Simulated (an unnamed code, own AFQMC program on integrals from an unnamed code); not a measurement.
**AlH₃ (quintet): AFQMC on the coupled-cluster ladder, cc-pVDZ**

How near does AFQMC come to the top of the ladder for AlH₃ (quintet)?

Method: cc-pVDZ, frozen cores; program: unnamed code, Gaussian basis, and an in-house AFQMC program on its integrals; all values are calculated.

The runs, in order: PBE (unrestricted); r2SCAN (unrestricted); PBE0 (unrestricted); B3LYP (unrestricted); CCSD(T) on UHF; wB97M-V (unrestricted); B2PLYP (unrestricted); Full CI; Full CI (septet); CCSDT(Q) on UHF; CCSDTQ on UHF; CCSD(T) on UHF; CCSD(T) on UHF; PBE (unrestricted); r2SCAN (unrestricted); PBE0 (unrestricted); B3LYP (unrestricted); wB97M-V (unrestricted); B2PLYP (unrestricted); Phaseless AFQMC, CISD trial on UHF; Free-projection AFQMC, single-determinant trial on UHF.

1 further run of the same task is left out (it didn't finish). Runs told in other sessions of the task aren't counted.

## Step 1: What is computed

The geometry is a PBE0/def2-TZVP stationary point (not a proven minimum) of the parent state, kept for this charge and spin.

4 atoms, charge 0, spin multiplicity 5.

Atoms are counted from 1 here; the program's logs count them from 0.

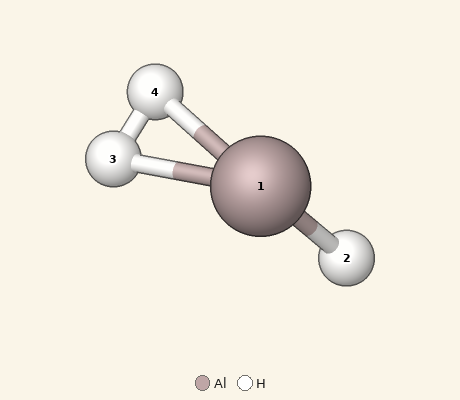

The geometry (aluminium light grey, hydrogen white); atoms are numbered from 1 in the order of the file.

## Step 2: PBE (unrestricted)

File in.yaml:

```yaml
crystal:
  periodic: [false, false, false]
  atoms:
    - {symbol: Al, position_ang: [0.000000, 0.074413, -0.095633]}
    - {symbol: H, position_ang: [0.000000, -1.372409, -0.753982]}
    - {symbol: H, position_ang: [0.420650, -0.309773, 1.656991]}
    - {symbol: H, position_ang: [-0.420650, -0.309773, 1.656991]}
basis:
  gaussian: {orbitals: cc-pVDZ}
magnetization: {spin_polarized: true, initial_magnetization: 4}
hamiltonian: {xc: {name: PBE}}
output: {orbitals: {seedname: orbitals}}
```

Launch:

```
$ dft run in.yaml --threads 1 --pin off --events-out ev --progress --plain --max-ram 8192MiB --backend cpu
```

Output:

```text
Functional definition: PBE
  name "PBE"
  cite "Perdew, Burke & Ernzerhof, Phys. Rev. Lett. 77, 3865 (1996) doi:10.1103/PhysRevLett.77.3865"
  parent pbe
  parameter kappa = 0.804
  parameter beta = 0.06672455060314922
  exchange = pbe_x(kappa = kappa, mu = beta*pi^2/3)
  correlation = pbe_c(beta = beta)
310 factors; integrals over basis functions are off by at most 9.4e-4 eV
mean field evaluation 1: about -6629.8360 eV, gradient 9.2e0 eV
mean field evaluation 2: about -6628.1583 eV, gradient 1.4e1 eV
mean field evaluation 4: about -6630.7891 eV, gradient 6.4e-1 eV
mean field evaluation 8: about -6630.7925 eV, gradient 1.1e-2 eV
mean field evaluation 16: about -6629.0529 eV, gradient 4.7e0 eV
mean field evaluation 32: about -6630.7925 eV, gradient 1.8e-5 eV
mean field -6630.79246032 eV, -243.6771284042 hartree, gradient 2.0e-5 eV, S^2 6.000511; 4 other end points of the search recorded, 0 dependent functions left out
reference -6630.79250053 eV, -243.6771298819 hartree; 10, 6 occupied and 23, 27 virtual orbitals, 310 factors
Total energy: -6630.79250053 eV, -243.6771298819 hartree
```

It took 1.3 s on 1 thread of AMD EPYC 7R13 (Zen 3), shared host; peak memory 1.5 GiB.

From the report: ⟨S²⟩ of the determinant 6.001 (pure quintet: 6.00).

## Step 3: r2SCAN (unrestricted)

Edit in.yaml of step 2 so:

```diff
@@ -10,3 +10,2 @@
 magnetization: {spin_polarized: true, initial_magnetization: 4}
-hamiltonian: {xc: {name: PBE}}
-output: {orbitals: {seedname: orbitals}}
+hamiltonian: {xc: {name: r2SCAN}}
```

The command is unchanged.

Output, shortened:

```text
Functional definition: r2SCAN
  name "r2SCAN"
  cite "Furness, Kaplan, Ning, Perdew & Sun, J. Phys. Chem. Lett. 11, 8208 (2020) doi:10.1021/acs.jpclett.0c02405"
  cite "Furness, Kaplan, Ning, Perdew & Sun, J. Phys. Chem. Lett. 11, 9248 (2020) doi:10.1021/acs.jpclett.0c03077"
  parent r2scan
[...]
310 factors; integrals over basis functions are off by at most 9.4e-4 eV
[...]
mean field -6634.08451219 eV, -243.7981090790 hartree, gradient 7.5e-5 eV, S^2 6.000947; 3 other end points of the search recorded, 0 dependent functions left out
reference -6634.08452713 eV, -243.7981096280 hartree; 10, 6 occupied and 23, 27 virtual orbitals, 310 factors
Total energy: -6634.08452713 eV, -243.7981096280 hartree
```

It took 2 s on 1 thread of AMD EPYC 7R13 (Zen 3), shared host; peak memory 1.5 GiB.

From the report: ⟨S²⟩ of the determinant 6.001 (pure quintet: 6.00).

## Step 4: PBE0 (unrestricted)

Edit in.yaml of step 3 so:

```diff
@@ -10,2 +10,3 @@
 magnetization: {spin_polarized: true, initial_magnetization: 4}
-hamiltonian: {xc: {name: r2SCAN}}
+hamiltonian: {xc: {name: PBE0}}
+output: {orbitals: {seedname: orbitals}}
```

Launched as before.

Output:

```text
Functional definition: PBE0
  name "PBE0"
  cite "Adamo & Barone, J. Chem. Phys. 110, 6158 (1999) doi:10.1063/1.478522"
  cite "Perdew, Burke & Ernzerhof, Phys. Rev. Lett. 77, 3865 (1996) doi:10.1103/PhysRevLett.77.3865"
  parent pbe
  parameter a = 0.25
  parameter kappa = 0.804
  parameter beta = 0.06672455060314922
  exchange = (1 - a)*pbe_x(kappa = kappa, mu = beta*pi^2/3) + a*exact_x
  correlation = pbe_c(beta = beta)
310 factors; integrals over basis functions are off by at most 9.4e-4 eV
mean field evaluation 1: about -6630.8033 eV, gradient 7.1e0 eV
mean field evaluation 2: about -6631.1783 eV, gradient 4.8e0 eV
mean field evaluation 4: about -6631.5222 eV, gradient 2.3e-1 eV
mean field evaluation 8: about -6631.5238 eV, gradient 9.2e-3 eV
mean field evaluation 16: about -6630.7596 eV, gradient 8.7e0 eV
mean field -6631.52375893 eV, -243.7040031325 hartree, gradient 1.9e-5 eV, S^2 6.000701; 4 other end points of the search recorded, 0 dependent functions left out
reference -6631.52378912 eV, -243.7040042417 hartree; 10, 6 occupied and 23, 27 virtual orbitals, 310 factors
Total energy: -6631.52378912 eV, -243.7040042417 hartree
```

Wall time 0.6 s (1 thread of AMD EPYC 7R13 (Zen 3), shared host); peak memory 1.5 GiB.

From the report: ⟨S²⟩ of the determinant 6.001 (pure quintet: 6.00).

## Step 5: B3LYP (unrestricted)

Edit in.yaml of step 4 so:

```diff
@@ -10,3 +10,2 @@
 magnetization: {spin_polarized: true, initial_magnetization: 4}
-hamiltonian: {xc: {name: PBE0}}
-output: {orbitals: {seedname: orbitals}}
+hamiltonian: {xc: {name: B3LYP}}
```

Same command.

Output, shortened:

```text
Functional definition: B3LYP
  name "B3LYP"
  cite "Stephens, Devlin, Chabalowski & Frisch, J. Phys. Chem. 98, 11623 (1994) doi:10.1021/j100096a001"
  cite "Becke, Phys. Rev. A 38, 3098 (1988) doi:10.1103/PhysRevA.38.3098"
  cite "Lee, Yang & Parr, Phys. Rev. B 37, 785 (1988) doi:10.1103/PhysRevB.37.785"
  cite "Vosko, Wilk & Nusair, Can. J. Phys. 58, 1200 (1980) doi:10.1139/p80-159"
[...]
310 factors; integrals over basis functions are off by at most 9.4e-4 eV
[...]
mean field -6635.02224114 eV, -243.8325699823 hartree, gradient 2.2e-5 eV, S^2 6.000813; 2 other end points of the search recorded, 0 dependent functions left out
reference -6635.02244967 eV, -243.8325776457 hartree; 10, 6 occupied and 23, 27 virtual orbitals, 310 factors
Total energy: -6635.02244967 eV, -243.8325776457 hartree
```

Run time: 0.6 s. Hardware: 1 thread of AMD EPYC 7R13 (Zen 3), shared host; peak memory 1.5 GiB.

From the report: ⟨S²⟩ of the determinant 6.001 (pure quintet: 6.00).

## Step 6: CCSD(T) on UHF

Edit in.yaml of step 5 so:

```diff
@@ -10,2 +10,2 @@
 magnetization: {spin_polarized: true, initial_magnetization: 4}
-hamiltonian: {xc: {name: B3LYP}}
+correlation: {method: ccsd_t, electrons: outside_noble_gas, hamiltonian_folder: ham}
```

Launch:

```
$ dft run in.yaml --threads 1 --pin off --events-out ev --progress --plain --max-ram 24576MiB --backend cuda --devices 0, --max-vram 18GiB
```

Output, shortened:

```text
Functional definition: HF
  name "HF"
  cite "Fock, Z. Phys. 61, 126 (1930) doi:10.1007/BF01340294"
  parent pbe
[...]
310 factors; integrals over basis functions are off by at most 9.4e-4 eV
[...]
mean field -6620.39582159 eV, -243.2950589778 hartree, gradient 2.9e-6 eV, S^2 6.001435; 6 other end points of the search recorded, 0 dependent functions left out
determinant -6620.39582159 eV, -243.2950589778 hartree, with singles and doubles -6622.12775125 eV, -243.3587062190 hartree
determinant -6619.42605691 eV, -243.2594207835 hartree, with singles and doubles -6621.09262734 eV, -243.3206661171 hartree
determinant -6618.99044145 eV, -243.2434122106 hartree, with singles and doubles -6620.62725152 eV, -243.3035638711 hartree
5 core orbitals not correlated: weight in the atoms' cores, before any rotation towards them, 1.000 or more for the frozen orbitals, at most 0.000 for the correlated occupied ones
reference -6620.39582159 eV, -243.2950589778 hartree; 5, 1 occupied and 23, 27 virtual orbitals, 310 factors
second order -1.28680847 eV of doubles, -0.00000000 eV of singles
cycle   1  -1.73183778 eV  change    9.2e-5 eV  update   6.6e-4
[...]
cycle   9  -1.73193254 eV  change    7.1e-7 eV  update   2.3e-6
perturbative correction -0.02577329 eV, -0.0009471509 hartree
Total energy: -6622.15352741 eV, -243.3596534755 hartree
```

It took 6.5 s on 1 × NVIDIA H100 80GB HBM3 with 1 thread of AMD EPYC 7R13 (Zen 3), shared host; peak host memory 1.5 GiB.

From the report: ⟨S²⟩ of the determinant 6.001 (pure quintet: 6.00); correlation -1.7577 eV; T1 0.017; largest double amplitude 0.04.

This run also writes the integrals to the folder ham.

## Step 7: wB97M-V (unrestricted)

Edit in.yaml of step 6 so:

```diff
@@ -10,2 +10,3 @@
 magnetization: {spin_polarized: true, initial_magnetization: 4}
-correlation: {method: ccsd_t, electrons: outside_noble_gas, hamiltonian_folder: ham}
+hamiltonian: {xc: {name: wB97M-V}}
+output: {orbitals: {seedname: orbitals}}
```

Launch:

```
$ dft run in.yaml --threads 1 --pin off --events-out ev --progress --plain --max-ram 8192MiB --backend cpu
```

Output, shortened:

```text
Functional definition: wB97M-V
  name "wB97M-V"
  cite "Mardirossian & Head-Gordon, J. Chem. Phys. 144, 214110 (2016) doi:10.1063/1.4952647"
  cite "Becke, J. Chem. Phys. 107, 8554 (1997) doi:10.1063/1.475007"
  cite "Vydrov & Van Voorhis, J. Chem. Phys. 133, 244103 (2010) doi:10.1063/1.3521275"
  # Of w^i u^j: cxij and so on, Table III.
[...]
  gx(w, u) = 1 - cx + cx01*u + cx10*w
  gss(w, u) = css00 + css04*u^4 + css10*w + css20*w^2 + css43*w^4*u^3
  gos(w, u) = cos00 + cos10*w + (cos20 + cos21*u)*w^2 + (cos60 + cos61*u)*w^6
[...]
      + integral(e_c_pw_mod_opposite_spin*gos(b97_w_opposite, b97_u_opposite)) + vv10(b, c)
310 factors; integrals over basis functions are off by at most 9.4e-4 eV
126 factors; integrals over basis functions are off by at most 1.2e-5 eV
[...]
mean field -6633.07733382 eV, -243.7610959567 hartree, gradient 5.4e-6 eV, S^2 6.000394; 3 other end points of the search recorded, 0 dependent functions left out
reference -6633.07737139 eV, -243.7610973374 hartree; 10, 6 occupied and 23, 27 virtual orbitals, 310 factors
Total energy: -6633.07737139 eV, -243.7610973374 hartree
```

Wall time 2.2 s (1 thread of AMD EPYC 7R13 (Zen 3), shared host); peak memory 1.5 GiB.

From the report: ⟨S²⟩ of the determinant 6.000 (pure quintet: 6.00).

## Step 8: B2PLYP (unrestricted)

Edit in.yaml of step 7 so:

```diff
@@ -10,3 +10,3 @@
 magnetization: {spin_polarized: true, initial_magnetization: 4}
-hamiltonian: {xc: {name: wB97M-V}}
-output: {orbitals: {seedname: orbitals}}
+hamiltonian: {xc: {name: B2PLYP}}
+correlation: {electrons: outside_noble_gas}
```

Same command.

Output, shortened:

```text
Functional definition: B2PLYP
  name "B2PLYP"
  cite "Grimme, J. Chem. Phys. 124, 034108 (2006) doi:10.1063/1.2148954"
  cite "Becke, Phys. Rev. A 38, 3098 (1988) doi:10.1103/PhysRevA.38.3098"
  cite "Lee, Yang & Parr, Phys. Rev. B 37, 785 (1988) doi:10.1103/PhysRevB.37.785"
[...]
310 factors; integrals over basis functions are off by at most 9.4e-4 eV
[...]
mean field -6630.37470272 eV, -243.6617760957 hartree, gradient 3.7e-6 eV, S^2 6.001172; 4 other end points of the search recorded, 0 dependent functions left out
5 core orbitals not correlated: weight in the atoms' cores, before any rotation towards them, 1.000 or more for the frozen orbitals, at most 0.000 for the correlated occupied ones
reference -6630.37483568 eV, -243.6617809818 hartree; 5, 1 occupied and 23, 27 virtual orbitals, 310 factors
second order -1.66498688 eV of doubles, -0.00000000 eV of singles
Total energy: -6630.82438214 eV, -243.6783015094 hartree
```

Run time: 0.78 s. Hardware: 1 thread of AMD EPYC 7R13 (Zen 3), shared host; peak memory 1.5 GiB.

From the report: ⟨S²⟩ of the determinant 6.001 (pure quintet: 6.00).

## Step 9: Full CI

File in.yaml:

```yaml
hamiltonian:
  integrals:
    folder: ../ham
correlation: {method: fci}
```

Launch:

```
$ dft run in.yaml --threads 1 --pin off --events-out ev --progress --plain --max-ram 24576MiB --backend cuda --devices 0, --max-vram 18GiB
```

Output:

```text
Functional definition: HF
  name "HF"
  cite "Fock, Z. Phys. 61, 126 (1930) doi:10.1007/BF01340294"
  parent pbe
  exchange = exact_x
  correlation = 0
reference -6620.39582159 eV, -243.2950589778 hartree; 5, 1 occupied and 23, 27 virtual orbitals, 310 factors
state -6622.16550412 eV, -243.3600936114 hartree
Total energy: -6622.16550412 eV, -243.3600936114 hartree
```

Run time: 11 s. Hardware: 1 × NVIDIA H100 80GB HBM3 with 1 thread of AMD EPYC 7R13 (Zen 3), shared host; peak host memory 1.5 GiB.

From the report: 1,376,496 determinants.

## Step 10: Full CI (septet)

File in.yaml:

```yaml
crystal:
  periodic: [false, false, false]
  atoms:
    - {symbol: Al, position_ang: [0.000000, 0.074413, -0.095633]}
    - {symbol: H, position_ang: [0.000000, -1.372409, -0.753982]}
    - {symbol: H, position_ang: [0.420650, -0.309773, 1.656991]}
    - {symbol: H, position_ang: [-0.420650, -0.309773, 1.656991]}
basis:
  gaussian: {orbitals: cc-pVDZ}
magnetization: {spin_polarized: false, initial_magnetization: 6}
correlation: {method: fci, electrons: outside_noble_gas}
```

Same command.

Output, shortened:

```text
Functional definition: HF
  name "HF"
  cite "Fock, Z. Phys. 61, 126 (1930) doi:10.1007/BF01340294"
  parent pbe
[...]
617 factors; integrals over basis functions are off by at most 1.9e-7 eV
[...]
mean field -6609.91545674 eV, -242.9099126734 hartree, gradient 1.8e-6 eV, S^2 12.000000; 8 other end points of the search recorded, 0 dependent functions left out
[...]
determinant -6609.91545674 eV, -242.9099126734 hartree, with singles and doubles -6610.63435236 eV, -242.9363316005 hartree
determinant -6609.15940584 eV, -242.8821283156 hartree, with singles and doubles -6609.87737724 eV, -242.9085132777 hartree
5 core orbitals not correlated: weight in the atoms' cores, before any rotation towards them, 1.000 or more for the frozen orbitals, at most 0.000 for the correlated occupied ones
reference -6609.91545674 eV, -242.9099126734 hartree; 6, 0 occupied and 22, 28 virtual orbitals, 617 factors
state -6610.66339995 eV, -242.9373990797 hartree
Total energy: -6610.66339995 eV, -242.9373990797 hartree
```

Wall time 5.5 s (1 × NVIDIA H100 80GB HBM3 with 1 thread of AMD EPYC 7R13 (Zen 3), shared host); peak host memory 1.5 GiB.

From the report: 188,604 determinants, symmetry A'.

## Step 11: CCSDT(Q) on UHF

Edit in.yaml of step 10 so:

```diff
@@ -9,3 +9,3 @@
   gaussian: {orbitals: cc-pVDZ}
-magnetization: {spin_polarized: false, initial_magnetization: 6}
-correlation: {method: fci, electrons: outside_noble_gas}
+magnetization: {spin_polarized: true, initial_magnetization: 4}
+correlation: {method: ccsdt_q, electrons: outside_noble_gas}
```

The command is unchanged.

Output, shortened:

```text
Functional definition: HF
  name "HF"
  cite "Fock, Z. Phys. 61, 126 (1930) doi:10.1007/BF01340294"
  parent pbe
[...]
614 factors; integrals over basis functions are off by at most 1.9e-7 eV
[...]
mean field -6620.39588257 eV, -243.2950612188 hartree, gradient 2.2e-6 eV, S^2 6.001435; 6 other end points of the search recorded, 0 dependent functions left out
determinant -6620.39588257 eV, -243.2950612188 hartree, with singles and doubles -6622.12778641 eV, -243.3587075112 hartree
determinant -6619.42613506 eV, -243.2594236553 hartree, with singles and doubles -6621.09267506 eV, -243.3206678708 hartree
determinant -6618.99057816 eV, -243.2434172343 hartree, with singles and doubles -6620.62736527 eV, -243.3035680512 hartree
5 core orbitals not correlated: weight in the atoms' cores, before any rotation towards them, 1.000 or more for the frozen orbitals, at most 0.000 for the correlated occupied ones
reference -6620.39588257 eV, -243.2950612188 hartree; 5, 1 occupied and 23, 27 virtual orbitals, 614 factors
second order -1.28679562 eV of doubles, -0.00000000 eV of singles
cycle   1  -1.58568471 eV  change   -3.0e-1 eV  update   4.9e-2
[...]
cycle  19  -1.76865933 eV  change    3.6e-7 eV  update   2.6e-7
perturbative correction -0.00079855 eV, -0.0000293462 hartree
Total energy: -6622.16534045 eV, -243.3600875966 hartree
```

Run time: 5.5 s. Hardware: 1 × NVIDIA H100 80GB HBM3 with 1 thread of AMD EPYC 7R13 (Zen 3), shared host; peak host memory 1.5 GiB.

From the report: ⟨S²⟩ of the determinant 6.001 (pure quintet: 6.00); correlation -1.7695 eV; T1 0.019; largest double amplitude 0.05.

## Step 12: CCSDTQ on UHF

Edit in.yaml of step 11 so:

```diff
@@ -10,2 +10,2 @@
 magnetization: {spin_polarized: true, initial_magnetization: 4}
-correlation: {method: ccsdt_q, electrons: outside_noble_gas}
+correlation: {method: ccsdtq, electrons: outside_noble_gas}
```

Launched as before.

Output, shortened:

```text
Functional definition: HF
  name "HF"
  cite "Fock, Z. Phys. 61, 126 (1930) doi:10.1007/BF01340294"
  parent pbe
[...]
614 factors; integrals over basis functions are off by at most 1.9e-7 eV
[...]
mean field -6620.39588257 eV, -243.2950612188 hartree, gradient 2.2e-6 eV, S^2 6.001435; 6 other end points of the search recorded, 0 dependent functions left out
determinant -6620.39588257 eV, -243.2950612188 hartree, with singles and doubles -6622.12778641 eV, -243.3587075112 hartree
determinant -6619.42613506 eV, -243.2594236553 hartree, with singles and doubles -6621.09267506 eV, -243.3206678708 hartree
determinant -6618.99057816 eV, -243.2434172343 hartree, with singles and doubles -6620.62736527 eV, -243.3035680512 hartree
5 core orbitals not correlated: weight in the atoms' cores, before any rotation towards them, 1.000 or more for the frozen orbitals, at most 0.000 for the correlated occupied ones
reference -6620.39588257 eV, -243.2950612188 hartree; 5, 1 occupied and 23, 27 virtual orbitals, 614 factors
second order -1.28679562 eV of doubles, -0.00000000 eV of singles
cycle   1  -1.58568471 eV  change   -3.0e-1 eV  update   4.9e-2
[...]
cycle  19  -1.76965009 eV  change    3.8e-7 eV  update   4.6e-7
Total energy: -6622.16553265 eV, -243.3600946600 hartree
```

Run time: 7 s. Hardware: 1 × NVIDIA H100 80GB HBM3 with 1 thread of AMD EPYC 7R13 (Zen 3), shared host; peak host memory 1.5 GiB.

From the report: ⟨S²⟩ of the determinant 6.001 (pure quintet: 6.00); correlation -1.7697 eV; T1 0.019; largest double amplitude 0.05.

## Step 13: CCSD(T) on UHF

Edit in.yaml of step 12 so:

```diff
@@ -8,4 +8,4 @@
 basis:
-  gaussian: {orbitals: cc-pVDZ}
+  gaussian: {orbitals: def2-TZVPP}
 magnetization: {spin_polarized: true, initial_magnetization: 4}
-correlation: {method: ccsdtq, electrons: outside_noble_gas}
+correlation: {method: ccsd_t, electrons: outside_noble_gas}
```

Same command.

Output, shortened:

```text
Functional definition: HF
  name "HF"
  cite "Fock, Z. Phys. 61, 126 (1930) doi:10.1007/BF01340294"
  parent pbe
[...]
475 factors; integrals over basis functions are off by at most 1.2e-3 eV
[...]
mean field -6620.81212905 eV, -243.3103579950 hartree, gradient 2.2e-6 eV, S^2 6.001921; 10 other end points of the search recorded, 0 dependent functions left out
determinant -6620.81212905 eV, -243.3103579950 hartree, with singles and doubles -6622.91093653 eV, -243.3874877472 hartree
determinant -6619.88990294 eV, -243.2764668104 hartree, with singles and doubles -6621.91972054 eV, -243.3510612316 hartree
determinant -6619.59647557 eV, -243.2656835535 hartree, with singles and doubles -6621.59829192 eV, -243.3392489475 hartree
determinant -6617.47329276 eV, -243.1876580244 hartree, with singles and doubles -6619.59169061 eV, -243.2655077097 hartree
5 core orbitals not correlated: weight in the atoms' cores, before any rotation towards them, 1.000 or more for the frozen orbitals, at most 0.000 for the correlated occupied ones
reference -6620.81212905 eV, -243.3103579950 hartree; 5, 1 occupied and 74, 78 virtual orbitals, 475 factors
second order -1.59825213 eV of doubles, -0.00000000 eV of singles
cycle   1  -2.05136320 eV  change   -1.9e-1 eV  update   1.7e-2
[...]
cycle  12  -2.06627818 eV  change    1.1e-6 eV  update   4.3e-6
perturbative correction -0.04781625 eV, -0.0017572146 hartree
Total energy: -6622.92622347 eV, -243.3880495321 hartree
```

It took 4.7 s on 1 × NVIDIA H100 80GB HBM3 with 1 thread of AMD EPYC 7R13 (Zen 3), shared host; peak host memory 1.5 GiB.

From the report: ⟨S²⟩ of the determinant 6.002 (pure quintet: 6.00); correlation -2.1141 eV; T1 0.023; largest double amplitude 0.05.

[end of part 1 of 2]
